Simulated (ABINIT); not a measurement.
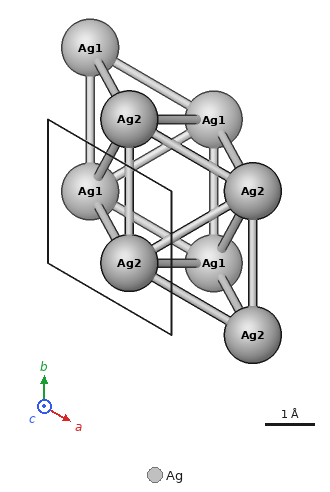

The structure as given in the input (ball-and-stick view of the cell of the calculation, repeated 2 × 2 × 1, along the c axis; atoms are numbered from 1 in the order of the input). An atom can appear more than once, as a periodic image. Near neighbours in the periodic cell (some may lie outside the picture): Ag has 12 Ag at 2.90 to 2.97 Å.

**Run report: Ag, positron calculation (part 1 of 2)**

The run: positron calculation of Ag (2 atoms in the cell). Method and program: Kohn-Sham DFT of a periodic cell, PBEsol, JTH PAW PBE v2.0, no spin polarisation (ABINIT 10.8.3).

The structure derives from an entry of the Crystallography Open Database.

Input file:
```
# Datasets
ndtset 2

# Pseudopotentials
pp_dirpath "./"
pseudos "Ag.GGA_PBE-JTH.xml"

# Structure
structure "poscar:POSCAR"
natom 2
chkprim 0
chksymtnons 0
tolsym 1.0e-6

# Plane-wave basis
ecut 17.0
pawecutdg 34.0

# Exchange and correlation
ixc -116133

# SCF cycle
nstep 80
diemix 0.9

# Output
iomode 3
prteig 0
prtebands 0
prtwf 0

# Dataset 1: electrons
kptopt1 1
ngkpt1 7 7 4
nshiftk1 1
shiftk1 0.0 0.0 0.0
nband1 15
occopt1 7
tsmear1 0.2 eV
tolvrs1 1.0e-10
prtden1 1

# Dataset 2: positron in the electrons' density
positron2 1
ixcpositron2 31
getden2 1
kptopt2 0
nkpt2 1
kpt2 0.0 0.0 0.0
nband2 1
occopt2 2
occ2 1.0
posocc2 1.0
toldfe2 1.0e-7
nline2 10
nnsclo2 2
optforces2 0
optstress2 0
prtden2 0
```

File POSCAR:
```
Ag
1.0
    2.9242437700     -0.0102428700     -0.0206379500
   -1.4709924700      2.5475187200     -0.0023265500
   -0.0337392000     -0.0238712200      4.7900733600
Ag
2
Direct
    0.3415149100      0.6699488000      0.2509923700  Ag
    0.6584850900      0.3300512000      0.7490076300  Ag
```

Machine: 1 thread of Arm Neoverse V2, 112 GiB of memory available, shared host.

Run as:
```bash
abinit run.abi > log 2>&1
```

Log:
```
.Version 10.8.3 of ABINIT
 DATASET    1 : space group P-1 (#  2); Bravais aP (primitive triclinic)
================================================================================
 Values of the parameters that define the memory need for DATASET  1.
     intxc =       0    ionmov =       0      iscf =      17    lmnmax =      18
     lnmax =       6     mgfft =      36  mpssoang =       3    mqgrid =    3001
     natom =       2  nloc_mem =       2    nspden =       1   nspinor =       1
    nsppol =       1      nsym =       2    n1xccc =       1    ntypat =       1
    occopt =       7   xclevel =       2
       mpw =         816          nfft =       20736          nkpt =          99
 PAW method is used; the additional fine FFT grid is defined by:
   mgfftf=        48    nfftf =     43200
================================================================================
================================================================================

 DATASET    2 : space group P-1 (#  2); Bravais aP (primitive triclinic)
================================================================================
 Values of the parameters that define the memory need for DATASET  2.
     intxc =       0    ionmov =       0      iscf =      17    lmnmax =      18
     lnmax =       6     mgfft =      36  mpssoang =       3    mqgrid =    3001
     natom =       2  nloc_mem =       2    nspden =       1   nspinor =       1
    nsppol =       1      nsym =       2    n1xccc =       1    ntypat =       1
    occopt =       2   xclevel =       2
       mpw =         396          nfft =       20736          nkpt =           1
 PAW method is used; the additional fine FFT grid is defined by:
   mgfftf=        48    nfftf =     43200
================================================================================
================================================================================

--------------------------------------------------------------------------------
------------- Echo of variables that govern the present computation ------------
--------------------------------------------------------------------------------
 -outvars: echo values of preprocessed input variables --------
            acell      1.0000000000E+00  1.0000000000E+00  1.0000000000E+00 Bohr
              amu      1.07868200E+02
          chkprim           0
      chksymtnons           0
           diemix      9.00000000E-01
             ecut      1.70000000E+01 Hartree
           getden1          0
           getden2          1
                       outvar_i_n : Printing only first  50 k-points.
              ixc     -116133
      ixcpositron1          1
      ixcpositron2         31
           jdtset        1    2
                       outvar_i_n : Printing only first  50 k-points.
           kptopt1          1
           kptopt2          0
         kptrlatt        7    0    0      0    7    0      0    0    4
          kptrlen1     3.62090548E+01
          kptrlen2     3.00000000E+01
            natom           2
            nband1         15
            nband2          1
           ndtset           2
            ngfft          24      24      36
          ngfftdg          30      30      48
             nkpt1         99
             nkpt2          1
            nline1          4
            nline2         10
           nnsclo1          0
           nnsclo2          2
            nstep          80
             nsym           2
           ntypat           1
                       prtocc : prtvol=0, do not print more k-points.
           occopt1          7
           occopt2          2
        optforces1          2
        optforces2          0
        optstress1          1
        optstress2          0
        pawecutdg      3.40000000E+01 Hartree
         positron1          0
         positron2          1
           prtden1          1
           prtden2          0
        prtebands           0
           prteig           0
            prtwf           0
            rprim      5.5260198507E+00 -1.9356219043E-02 -3.9000073300E-02
                      -2.7797729016E+00  4.8141126814E+00 -4.3965423182E-03
                      -6.3757847707E-02 -4.5110068091E-02  9.0519267734E+00
           shiftk1     0.00000000E+00  0.00000000E+00  0.00000000E+00
           shiftk2     5.00000000E-01  5.00000000E-01  5.00000000E-01
          spgroup           2
           toldfe1     0.00000000E+00 Hartree
           toldfe2     1.00000000E-07 Hartree
           tolsym      1.00000000E-06
           tolvrs1     1.00000000E-10
           tolvrs2     0.00000000E+00
           tsmear1     7.34986444E-03 Hartree
           tsmear2     1.00000000E-02 Hartree
            typat      1  1
           useylm           1
                       outvars : Printing only first  50 k-points.
           xangst      4.7149260742E-03  1.6972175225E+00  1.1936650281E+00
                       1.4147971739E+00  8.1618710747E-01  3.5734438319E+00
            xcart      8.9099189841E-03  3.2072762937E+00  2.2556999892E+00
                       2.6735791824E+00  1.5423701006E+00  6.7528301686E+00
             xred      3.4151491000E-01  6.6994880000E-01  2.5099237000E-01
                       6.5848509000E-01  3.3005120000E-01  7.4900763000E-01
            znucl       47.00000

================================================================================

 chkinp: Checking input parameters for consistency, jdtset=   1.

 chkinp: Checking input parameters for consistency, jdtset=   2.

================================================================================
== DATASET  1 ==================================================================

--- !DatasetInfo
iteration_state: {dtset: 1, }
dimensions: {natom: 2, nkpt: 99, mband: 15, nsppol: 1, nspinor: 1, nspden: 1, mpw: 816, }
cutoff_energies: {ecut:  17.0, pawecutdg:  34.0, }
electrons: {nelect:   2.20000000E+01, charge:   0.00000000E+00, occopt:   7.00000000E+00, tsmear:   7.34986444E-03, }
meta: {optdriver: 0, ionmov: 0, optcell: 0, iscf: 17, paral_kgb: 0, }
...

 Real(R)+Recip(G) space primitive vectors, cartesian coordinates (Bohr,Bohr^-1):
 R(1)=  5.5260199 -0.0193562 -0.0390001  G(1)=  0.1813415  0.1047122  0.0017991
 R(2)= -2.7797729  4.8141127 -0.0043965  G(2)=  0.0007364  0.2081488  0.0010425
 R(3)= -0.0637578 -0.0451101  9.0519268  G(3)=  0.0007817  0.0005522  0.1104820
 Unit cell volume ucvol=  2.4030233E+02 bohr^3
 Angles (23,13,12)=  9.00907794E+01  9.08069050E+01  1.20202548E+02 degrees

 Coarse grid specifications (used for wave-functions):

 getcut: wavevector=  0.0000  0.0000  0.0000  ngfft=  24  24  36
         ecut(hartree)=     17.000   => boxcut(ratio)=   2.14299

 Fine grid specifications (used for densities):

 getcut: wavevector=  0.0000  0.0000  0.0000  ngfft=  30  30  48
         ecut(hartree)=     34.000   => boxcut(ratio)=   2.02043

--- Pseudopotential description ------------------------------------------------
- pspini: atom type   1  psp file is ./Ag.GGA_PBE-JTH.xml
 Pseudopotential format is: paw10
 basis_size (lnmax)=  6 (lmn_size= 18), orbitals=   0   0   1   1   2   2
 Spheres core radius: rc_sph= 2.51516130
 Shapefunction is BESSEL type: shapef(r,l)=aa(1,l)*jl(q(1,l)*r)+aa(2,l)*jl(q(2,l)*r)
 Radius for shape functions =  2.20290272
 Compensation charge density is not taken into account in XC energy/potential

   1.77930984E+03                                ecore*ucvol(ha*bohr**3)
--------------------------------------------------------------------------------

================================================================================

--- !BeginCycle
iteration_state: {dtset: 1, }
solver: {iscf: 17, nstep: 80, nline: 4, wfoptalg: 10, }
tolerances: {tolvrs: 1.00E-10, }
...

     iter   Etot(hartree)      deltaE(h)  residm     nres2
 ETOT  1  -76.448489151115    -7.645E+01 2.669E-01 6.609E+00
 ETOT  2  -76.485805602969    -3.732E-02 5.880E-03 4.035E+00
 ETOT  3  -76.464433229339     2.137E-02 2.199E-03 1.053E-02
 ETOT  4  -76.464455281449    -2.205E-05 3.369E-04 9.816E-05
 ETOT  5  -76.464454952406     3.290E-07 1.480E-04 6.489E-07
 ETOT  6  -76.464454954309    -1.903E-09 8.300E-05 1.114E-07
 ETOT  7  -76.464454953915     3.946E-10 7.037E-05 1.291E-10
 ETOT  8  -76.464454953916    -7.248E-13 5.394E-05 2.600E-11

 At SCF step    8       nres2   =  2.60E-11 < tolvrs=  1.00E-10 =>converged.

 Cartesian components of stress tensor (hartree/bohr^3)
  sigma(1 1)=  2.28257847E-04  sigma(3 2)= -1.55031720E-06
  sigma(2 2)=  2.31820575E-04  sigma(3 1)= -2.49369048E-06
  sigma(3 3)=  2.08399492E-04  sigma(2 1)= -1.41732328E-06

--- !ResultsGS
iteration_state: {dtset: 1, }
comment   : Summary of ground state results
lattice_vectors:
- [  5.5260199,  -0.0193562,  -0.0390001, ]
- [ -2.7797729,   4.8141127,  -0.0043965, ]
- [ -0.0637578,  -0.0451101,   9.0519268, ]
lattice_lengths: [   5.52619,    5.55903,    9.05226, ]
lattice_angles: [ 90.091,  90.807, 120.203, ] # degrees, (23, 13, 12)
lattice_volume:   2.4030233E+02
convergence: {deltae: -7.248E-13, res2:  2.600E-11, residm:  5.394E-05, diffor: null, }
etotal    :  -7.64644550E+01
entropy   :   0.00000000E+00
fermie    :   1.19515619E-01
cartesian_stress_tensor: # hartree/bohr^3
- [  2.28257847E-04,  -1.41732328E-06,  -2.49369048E-06, ]
- [ -1.41732328E-06,   2.31820575E-04,  -1.55031720E-06, ]
- [ -2.49369048E-06,  -1.55031720E-06,   2.08399492E-04, ]
pressure_GPa:  -6.5558E+00
xred      :
- [  3.4151E-01,   6.6995E-01,   2.5099E-01, Ag]
- [  6.5849E-01,   3.3005E-01,   7.4901E-01, Ag]
cartesian_forces: # hartree/bohr
- [ -3.26823817E-04,  -1.16630656E-04,  -8.69840160E-04, ]
- [  3.26823817E-04,   1.16630656E-04,   8.69840160E-04, ]
force_length_stats: {min:   9.36503294E-04, max:   9.36503294E-04, mean:   9.36503294E-04, }
...

 Integrated electronic density in atomic spheres:
 ------------------------------------------------
 Atom  Sphere_radius  Integrated_density
    1        2.51516          9.76765750
    2        2.51516          9.76765750

================================================================================

 ----iterations are completed or convergence reached----
```

Cost: the ABINIT run behind this (2 atoms in its input) took 25 s (wall time) on one thread of Arm Neoverse V2. The machine was shared with other jobs.
